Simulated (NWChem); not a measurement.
# C3H6O (oxetane): PBE0/def2-SVP

Wanted: energy and gradient of C3H6O (oxetane). 

The results are computed with NWChem 7.3.0.

1 further run of the same task is left out (set aside as unsound or not needed).

**What was measured.**

NIST CCCBDB quotes, for the gas: dipole moment 1.94 D.

The runs below are set against these values where they give the same quantity.

## Step 1: The system as given

C3H6O: 10 atoms, total charge 0, spin state singlet. SMILES: `C1COC1`. The coordinates come from a PBE0-D4/def2-TZVP relaxation.

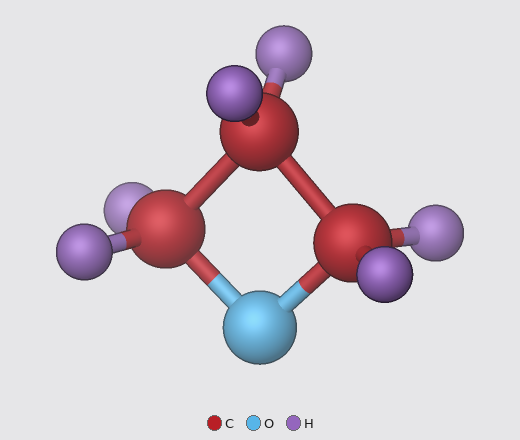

The structure, seen from a chosen angle (carbon red, oxygen blue, hydrogen purple).

## Step 2: Energy and forces at PBE0/def2-SVP

Input file run.py:

```python
from ase import Atoms
from ase.calculators.nwchem import NWChem

molecule = Atoms('CCOCHHHHHH', positions=[
    [-0.599130, 0.517750, -0.075190],
    [-0.419380, -0.997090, 0.061270],
    [1.008280, -0.871970, 0.109830],
    [0.930030, 0.555770, 0.001820],
    [-1.025190, 0.851830, -1.020120],
    [-1.121860, 1.003500, 0.747450],
    [-0.819130, -1.441330, 0.978800],
    [-0.745780, -1.595590, -0.795340],
    [1.348230, 1.052830, 0.883310],
    [1.443940, 0.924300, -0.891830],
])

calc = NWChem(
    label='c3h6o',
    theory='dft',
    memory='2200 mb',
    basis='def2-SVP',
    basispar='spherical bse',
    dft={'xc': 'pbe0', 'mult': '1', 'grid': 'xfine', 'convergence': 'energy 1e-08', 'iterations': '100', 'mulliken': None},
)
molecule.calc = calc

forces = molecule.get_forces()
e = molecule.get_potential_energy()
print(f"E = {e:.6f} eV")
print("forces (eV/A):")
for s, f in zip(molecule.symbols, forces):
    print(f"{s:2s} {f[0]:10.5f} {f[1]:10.5f} {f[2]:10.5f}")
print("dipole (e A):", molecule.get_dipole_moment().round(4))
```

On the command line:

```sh
$ export ASE_NWCHEM_COMMAND="nwchem PREFIX.nwi > PREFIX.nwo"
$ python run.py
```

The log of the run:

```text
E = -5244.702526 eV
forces (eV/A):
C     0.22163   -0.19103    0.03126
C     0.55356    0.28426   -0.00180
O    -0.22626    0.19576   -0.02350
C    -0.20425   -0.58739    0.03111
H    -0.14162    0.11231   -0.27927
H    -0.17124    0.15792    0.23968
H    -0.16589   -0.14141    0.24816
H    -0.14501   -0.18389   -0.23418
H     0.12629    0.19468    0.23556
H     0.15277    0.15874   -0.24708
dipole (e A): [-0.3099  0.268  -0.0338]
```

The calculator wrote c3h6o.nwi:

```
title "c3h6o"

permanent_dir c3h6o

scratch_dir c3h6o

start c3h6o

geometry units angstrom nocenter noautosym noautoz
  C  -5.9913000000000005e-01 5.1775000000000004e-01 -7.5190000000000007e-02
  C  -4.1937999999999998e-01 -9.9709000000000003e-01 6.1269999999999998e-02
  O  1.0082800000000001e+00 -8.7197000000000002e-01 1.0983000000000000e-01
  C  9.3003000000000002e-01 5.5576999999999999e-01 1.8200000000000000e-03
  H  -1.0251900000000000e+00 8.5182999999999998e-01 -1.0201199999999999e+00
  H  -1.1218600000000001e+00 1.0035000000000001e+00 7.4744999999999995e-01
  H  -8.1913000000000002e-01 -1.4413300000000000e+00 9.7880000000000000e-01
  H  -7.4578000000000000e-01 -1.5955900000000001e+00 -7.9534000000000005e-01
  H  1.3482300000000000e+00 1.0528299999999999e+00 8.8331000000000004e-01
  H  1.4439400000000000e+00 9.2430000000000001e-01 -8.9183000000000001e-01
end

memory 2200 mb

basis spherical bse noprint
   * library def2-SVP
end

dft
  xc pbe0
  mult 1
  grid xfine
  convergence energy 1e-08
  iterations 100
  mulliken
end

task dft gradient
```

c3h6o.nwo, cut to the lines that bear on the results:

```text
[...]
      One electron energy =     -515.886840412543
[... 1 line left out ...]
    Exchange-Corr. energy =      -26.886088315238
[... 6 lines left out ...]
                       DFT Final Molecular Orbital Analysis
[... 669 lines left out ...]
          Convergence on density requested:  1.00D-05
[...]
  wavefunction    = closed shell
                         DFT ENERGY GRADIENTS
    atom               coordinates                        gradient
                 x          y          z           x          y          z
   1 C      -1.132192   0.978406  -0.142088   -0.004310   0.003715  -0.000608
   2 C      -0.792513  -1.884227   0.115784   -0.010765  -0.005528   0.000035
   3 O       1.905373  -1.647784   0.207549    0.004400  -0.003807   0.000457
[... 6 lines of this table left out ...]
  10 H       2.728651   1.746674  -1.685314   -0.002971  -0.003087   0.004805
[...]
```

Run time: 52 s. Hardware: 1 thread of Intel Xeon Platinum 8488C (Sapphire Rapids), shared host; peak memory 0.15 GiB.

## Step 3: Summary of results

At PBE0/def2-SVP:

```
                quantity          value
            total energy  -192.73926 Eh
           dipole moment         1.97 D
             HOMO energy       -6.98 eV
             LUMO energy        1.95 eV
           HOMO–LUMO gap        8.92 eV
largest force on an atom     0.623 eV/Å
```

In words: The largest force is 0.62 eV/Å: the shape isn't a stationary point for this species at this level. Experiment gives 1.94 D for the dipole moment (NIST CCCBDB), so the computed value is 0.03 D (1.8 %) too high.
